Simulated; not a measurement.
# C₂H₇Cl₂GaO: single points with varied inputs

Aim: run C₂H₇Cl₂GaO under a spread of inputs, and see what each costs and gives.

Computed with an electronic-structure code, Gaussian basis. Level: the settings change from run to run.

### Step 1. The molecule

The geometry comes from an earlier relaxation with PBE0-D4 in a triple-zeta def2 set; it is a stationary point, not always the lowest conformer.

SMILES `C[OH+][Ga-]([CH3])([Cl])[Cl]`, 13 atoms, charge 0, spin multiplicity 1.

Atoms are counted from 1 here; the program's logs count them from 0.

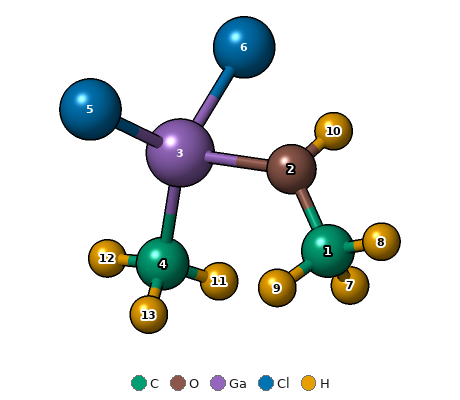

The structure; carbon teal, oxygen brown, gallium purple, chlorine blue, hydrogen amber; atoms are numbered from 1 in the order of the file.

### Step 2. RPA/cc-pVDZ

This run has charge -1, multiplicity 2, restricted open-shell orbitals, atoms shaken by 0.08 Å.

Contents of in.yaml:

```yaml
crystal:
  periodic: [false, false, false]
  atoms:
    - {symbol: C, position_ang: [0.638915, 0.009159, -1.721328]}
    - {symbol: O, position_ang: [-0.539974, 0.825874, -1.000257]}
    - {symbol: Ga, position_ang: [-0.671394, 0.499577, 1.108054]}
    - {symbol: C, position_ang: [0.254171, -1.074778, 1.645279]}
    - {symbol: Cl, position_ang: [0.148895, 2.636437, 1.690853]}
    - {symbol: Cl, position_ang: [-2.814086, 0.454488, 0.902743]}
    - {symbol: H, position_ang: [0.523821, -0.848595, -1.784897]}
    - {symbol: H, position_ang: [0.553092, 0.738274, -2.920215]}
    - {symbol: H, position_ang: [1.516264, 0.274260, -1.335093]}
    - {symbol: H, position_ang: [-1.367156, 0.741578, -1.287565]}
    - {symbol: H, position_ang: [-0.039684, -1.981346, 0.850178]}
    - {symbol: H, position_ang: [0.082774, -1.144819, 2.705360]}
    - {symbol: H, position_ang: [1.294190, -0.860216, 1.337015]}
basis:
  gaussian: {orbitals: cc-pVDZ}
total_charge: -1
magnetization: {spin_polarized: false, initial_magnetization: 1}
hamiltonian: {xc: {name: HSE06}}
correlation: {method: rpa}
```

Command:

```bash
dft run in.yaml --threads 4 --pin off --events-out ev --progress --plain --max-ram 11315MiB
```

Standard output, cut to the lines that bear on the results:

```text
Functional definition: HSE06
  name "HSE06"
  cite "Heyd, Scuseria & Ernzerhof, J. Chem. Phys. 118, 8207 (2003) doi:10.1063/1.1564060"
  cite "Krukau, Vydrov, Izmaylov & Scuseria, J. Chem. Phys. 125, 224106 (2006) doi:10.1063/1.2404663"
  cite "Heyd & Scuseria, J. Chem. Phys. 120, 7274 (2004) doi:10.1063/1.1668634"
  cite "Ernzerhof & Perdew, J. Chem. Phys. 109, 3313 (1998) doi:10.1063/1.476928"
  cite "Perdew, Burke & Ernzerhof, Phys. Rev. Lett. 77, 3865 (1996) doi:10.1103/PhysRevLett.77.3865"
  parent pbe
[...]
  # The whole range is PBE's own exchange, as in plane waves. The composition of these papers is wPBEh.
[...]
1403 factors; integrals over basis functions are off by at most 1.3e-3 eV
113 factors; integrals over basis functions are off by at most 3.2e-7 eV
[...]
mean field -81635.97660365 eV, -3000.0668053318 hartree, gradient 6.8e-6 eV, S^2 0.750000; 6 other end points of the search recorded, 0 dependent functions left out
[...]
22 core orbitals not correlated: weight in the atoms' cores, before any rotation towards them, 1.000 or more for the frozen orbitals, at most 0.000 for the correlated occupied ones
reference -81545.97930697 eV, -2996.7594656811 hartree; 25, 24 occupied and 93, 94 virtual orbitals, 1403 factors
Total energy: -81581.66822289 eV, -2998.0710091505 hartree
```

It took 30 s on 4 threads of Arm Neoverse V2, shared host; peak memory 0.72 GiB.

### Step 3. B3LYP5/pcseg-2

Set apart from the defaults: unrestricted orbitals.

Contents of in.yaml:

```yaml
crystal:
  periodic: [false, false, false]
  atoms:
    - {symbol: C, position_ang: [0.578480, 0.140375, -1.778839]}
    - {symbol: O, position_ang: [-0.429389, 0.786718, -1.000532]}
    - {symbol: Ga, position_ang: [-0.648740, 0.564231, 1.070515]}
    - {symbol: C, position_ang: [0.380954, -1.031168, 1.533778]}
    - {symbol: Cl, position_ang: [0.000101, 2.514202, 1.735829]}
    - {symbol: Cl, position_ang: [-2.816031, 0.407923, 0.801800]}
    - {symbol: H, position_ang: [0.461634, -0.945129, -1.755217]}
    - {symbol: H, position_ang: [0.537312, 0.503464, -2.806256]}
    - {symbol: H, position_ang: [1.536165, 0.414444, -1.341113]}
    - {symbol: H, position_ang: [-1.313871, 0.628492, -1.355602]}
    - {symbol: H, position_ang: [0.028395, -1.899460, 0.974813]}
    - {symbol: H, position_ang: [0.261774, -1.239728, 2.598374]}
    - {symbol: H, position_ang: [1.443715, -0.879165, 1.337453]}
basis:
  gaussian: {orbitals: pcseg-2}
magnetization: {spin_polarized: true, initial_magnetization: 0}
hamiltonian: {xc: {name: B3LYP5}}
output: {forces: true}
```

Same command.

Standard output, cut to the lines that bear on the results:

```text
Functional definition: B3LYP5
  name "B3LYP5"
  cite "Stephens, Devlin, Chabalowski & Frisch, J. Phys. Chem. 98, 11623 (1994) doi:10.1021/j100096a001"
  cite "Becke, Phys. Rev. A 38, 3098 (1988) doi:10.1103/PhysRevA.38.3098"
  cite "Lee, Yang & Parr, Phys. Rev. B 37, 785 (1988) doi:10.1103/PhysRevB.37.785"
  cite "Vosko, Wilk & Nusair, Can. J. Phys. 58, 1200 (1980) doi:10.1139/p80-159"
[...]
1781 factors; their error is unknown
[...]
mean field -81659.35811620 eV, -3000.9260600695 hartree, gradient 1.7e-5 eV, S^2 0.000000; 0 other end points of the search recorded, 0 dependent functions left out
[...]
reference -81659.35844340 eV, -3000.9260720938 hartree; 46, 46 occupied and 253, 253 virtual orbitals, 1781 factors
Total energy: -81659.35844340 eV, -3000.9260720938 hartree
Atom 0 at     0.578480     0.140375    -1.778839 Å, force     0.352733    -0.161693    -0.266048 eV/Å
[...]
Atom 3 at     0.380954    -1.031168     1.533778 Å, force     0.144643    -0.228817     0.093124 eV/Å
Atom 4 at     0.000101     2.514202     1.735829 Å, force     0.099125     0.295166     0.116864 eV/Å
Atom 5 at    -2.816031     0.407923     0.801800 Å, force    -0.338761    -0.028100    -0.005651 eV/Å
Atom 6 at     0.461634    -0.945129    -1.755217 Å, force     0.011461     0.067639    -0.016956 eV/Å
Atom 7 at     0.537312     0.503464    -2.806256 Å, force     0.009418    -0.029978     0.053153 eV/Å
Atom 8 at     1.536165     0.414444    -1.341113 Å, force    -0.052365    -0.023422    -0.045478 eV/Å
Atom 9 at    -1.313871     0.628492    -1.355602 Å, force    -0.023080     0.037402    -0.022226 eV/Å
Atom 10 at     0.028395    -1.899460     0.974813 Å, force     0.025776     0.037332     0.034306 eV/Å
Atom 11 at     0.261774    -1.239728     2.598374 Å, force     0.010846     0.001556    -0.051955 eV/Å
Atom 12 at     1.443715    -0.879165     1.337453 Å, force    -0.052348    -0.018744     0.014642 eV/Å
Dipole moment:     0.511218    -0.623655    -0.931451 e Å
```

It took 16 s on 4 threads of Arm Neoverse V2, shared host; peak memory 1.4 GiB.

Largest force 0.470 eV/Å, dipole 5.92 D, ⟨S²⟩ 0.000.

### Step 4. r2SCAN0/pcseg-2

in.yaml: that of step 3 with these lines changed.

```diff
@@ -18,4 +18,2 @@
   gaussian: {orbitals: pcseg-2}
-magnetization: {spin_polarized: true, initial_magnetization: 0}
-hamiltonian: {xc: {name: B3LYP5}}
-output: {forces: true}
+hamiltonian: {xc: {name: r2SCAN0}}
```

Launched as before.

Standard output, cut to the lines that bear on the results:

```text
Functional definition: r2SCAN0
  name "r2SCAN0"
  cite "Bursch, Neugebauer, Ehlert & Grimme, J. Chem. Phys. 156, 134105 (2022) doi:10.1063/5.0086040"
  cite "Furness, Kaplan, Ning, Perdew & Sun, J. Phys. Chem. Lett. 11, 8208 (2020) doi:10.1021/acs.jpclett.0c02405"
  cite "Furness, Kaplan, Ning, Perdew & Sun, J. Phys. Chem. Lett. 11, 9248 (2020) doi:10.1021/acs.jpclett.0c03077"
  parent r2scan
[...]
1788 factors; their error is unknown
[...]
mean field -81660.40700400 eV, -3000.9646059853 hartree, gradient 4.2e-5 eV, S^2 0.000000; 0 other end points of the search recorded, 0 dependent functions left out
reference -81660.40701781 eV, -3000.9646064925 hartree; 46, 46 occupied and 253, 253 virtual orbitals, 1788 factors
Total energy: -81660.40701781 eV, -3000.9646064925 hartree
```

It took 10 s on 4 threads of Arm Neoverse V2, shared host; peak memory 0.88 GiB.

### Step 5. rPW86-PBE/def2-TZVP

Options: charge -1, multiplicity 2, atoms shaken by 0.08 Å.

Contents of in.yaml:

```yaml
crystal:
  periodic: [false, false, false]
  atoms:
    - {symbol: C, position_ang: [0.543149, 0.127773, -1.732198]}
    - {symbol: O, position_ang: [-0.394755, 0.807175, -0.942193]}
    - {symbol: Ga, position_ang: [-0.641081, 0.449969, 1.098448]}
    - {symbol: C, position_ang: [0.325947, -1.036922, 1.633405]}
    - {symbol: Cl, position_ang: [-0.004679, 2.472458, 1.822597]}
    - {symbol: Cl, position_ang: [-2.975041, 0.404680, 0.886393]}
    - {symbol: H, position_ang: [0.254493, -0.922887, -1.735220]}
    - {symbol: H, position_ang: [0.529248, 0.620000, -2.810848]}
    - {symbol: H, position_ang: [1.448153, 0.602050, -1.283256]}
    - {symbol: H, position_ang: [-1.314572, 0.620263, -1.296601]}
    - {symbol: H, position_ang: [0.059765, -1.776558, 0.953912]}
    - {symbol: H, position_ang: [0.227889, -1.284502, 2.698443]}
    - {symbol: H, position_ang: [1.529622, -0.853757, 1.281520]}
basis:
  gaussian: {orbitals: def2-TZVP}
total_charge: -1
magnetization: {spin_polarized: true, initial_magnetization: 1}
hamiltonian: {xc: {name: rPW86-PBE}}
output: {forces: true}
```

The command is unchanged.

Standard output, cut to the lines that bear on the results:

```text
Functional definition: rPW86-PBE
  name "rPW86-PBE"
  cite "Murray, Lee & Langreth, J. Chem. Theory Comput. 5, 2754 (2009) doi:10.1021/ct900365q"
  cite "Perdew, Burke & Ernzerhof, Phys. Rev. Lett. 77, 3865 (1996) doi:10.1103/PhysRevLett.77.3865"
  parent pbe
[...]
1699 factors; their error is unknown
[...]
mean field -81714.21759331 eV, -3002.9421086680 hartree, gradient 6.6e-5 eV, S^2 0.750764; 2 other end points of the search recorded, 0 dependent functions left out
[...]
reference -81714.21773252 eV, -3002.9421137841 hartree; 47, 46 occupied and 210, 211 virtual orbitals, 1699 factors
Total energy: -81714.21773252 eV, -3002.9421137841 hartree
Atom 0 at     0.543149     0.127773    -1.732198 Å, force     1.559664     2.065352    -2.569419 eV/Å
Atom 1 at    -0.394755     0.807175    -0.942193 Å, force    -1.951301     1.303418     0.603374 eV/Å
[...]
Atom 3 at     0.325947    -1.036922     1.633405 Å, force     4.660485     0.118574     0.684453 eV/Å
Atom 4 at    -0.004679     2.472458     1.822597 Å, force     0.188012     0.572776     0.407024 eV/Å
Atom 5 at    -2.975041     0.404680     0.886393 Å, force    -0.196179    -0.042519     0.219898 eV/Å
Atom 6 at     0.254493    -0.922887    -1.735220 Å, force     0.734422    -0.686987    -0.092776 eV/Å
Atom 7 at     0.529248     0.620000    -2.810848 Å, force    -0.316112    -1.129540     1.478428 eV/Å
Atom 8 at     1.448153     0.602050    -1.283256 Å, force     0.493504    -1.479211    -0.105578 eV/Å
Atom 9 at    -1.314572     0.620263    -1.296601 Å, force    -0.381666    -0.058566    -0.244921 eV/Å
Atom 10 at     0.059765    -1.776558     0.953912 Å, force    -0.814524    -2.031370    -0.925351 eV/Å
Atom 11 at     0.227889    -1.284502     2.698443 Å, force     0.176469    -0.335754    -0.048389 eV/Å
Atom 12 at     1.529622    -0.853757     1.281520 Å, force    -2.598924    -0.247826     1.216727 eV/Å
Dipole moment:     0.332064    -0.238923    -0.140137 e Å
```

Wall time 22 s (4 threads of Arm Neoverse V2, shared host); peak memory 0.75 GiB.

Largest force 4.712 eV/Å, ⟨S²⟩ 0.751.

### Step 6. r2SCAN0/x2c-TZVPPall

Set apart from the defaults: charge -1, multiplicity 2, atoms shaken by 0.08 Å, a point charge of 1.00 e beside it, D4 dispersion, relativity set to none, high accuracy.

Contents of in.yaml:

```yaml
crystal:
  periodic: [false, false, false]
  atoms:
    - {symbol: C, position_ang: [0.645513, 0.206439, -1.840393]}
    - {symbol: O, position_ang: [-0.290260, 0.792179, -1.022194]}
    - {symbol: Ga, position_ang: [-0.566212, 0.721126, 1.038998]}
    - {symbol: C, position_ang: [0.515162, -1.020362, 1.536215]}
    - {symbol: Cl, position_ang: [-0.010546, 2.478230, 1.756269]}
    - {symbol: Cl, position_ang: [-2.777905, 0.357872, 0.743193]}
    - {symbol: H, position_ang: [0.511961, -0.944458, -1.683435]}
    - {symbol: H, position_ang: [0.517194, 0.505149, -2.832007]}
    - {symbol: H, position_ang: [1.494445, 0.358724, -1.343574]}
    - {symbol: H, position_ang: [-1.355543, 0.630057, -1.253101]}
    - {symbol: H, position_ang: [-0.171552, -1.797785, 1.024453]}
    - {symbol: H, position_ang: [0.241764, -1.260867, 2.551086]}
    - {symbol: H, position_ang: [1.422158, -0.932602, 1.420978]}
basis:
  gaussian: {orbitals: x2c-TZVPPall, point_charges: [{charge: 1.00, position_ang: [5.977, -0.210, 0.639]}]}
total_charge: -1
magnetization: {spin_polarized: true, initial_magnetization: 1}
hamiltonian: {xc: {name: r2SCAN0}, dispersion: d4, pseudopotentials: {relativity: none}}
accuracy: high
```

The command is unchanged.

Standard output, cut to the lines that bear on the results:

```text
Functional definition: r2SCAN0
  name "r2SCAN0"
  cite "Bursch, Neugebauer, Ehlert & Grimme, J. Chem. Phys. 156, 134105 (2022) doi:10.1063/5.0086040"
  cite "Furness, Kaplan, Ning, Perdew & Sun, J. Phys. Chem. Lett. 11, 8208 (2020) doi:10.1021/acs.jpclett.0c02405"
  cite "Furness, Kaplan, Ning, Perdew & Sun, J. Phys. Chem. Lett. 11, 9248 (2020) doi:10.1021/acs.jpclett.0c03077"
  parent r2scan
[...]
5541 factors; integrals over basis functions are off by at most 4.8e-8 eV
[...]
mean field -81428.11942441 eV, -2992.4281948855 hartree, gradient 4.4e-8 eV, S^2 0.752643; 4 other end points of the search recorded, 0 dependent functions left out
reference -81428.11942675 eV, -2992.4281949712 hartree; 47, 46 occupied and 276, 277 virtual orbitals, 5541 factors
WARN: the results are in doubt because the basis set is contracted for relativity, which is off
Total energy: -81428.23941927 eV, -2992.4326046150 hartree
In doubt: the basis set is contracted for relativity, which is off
```

Run time: 1.9 min. Hardware: 4 threads of Arm Neoverse V2, shared host; peak memory 4.2 GiB.

⟨S²⟩ 0.753. The log holds a warning on this run.

(Continued in part 2 of 2.)
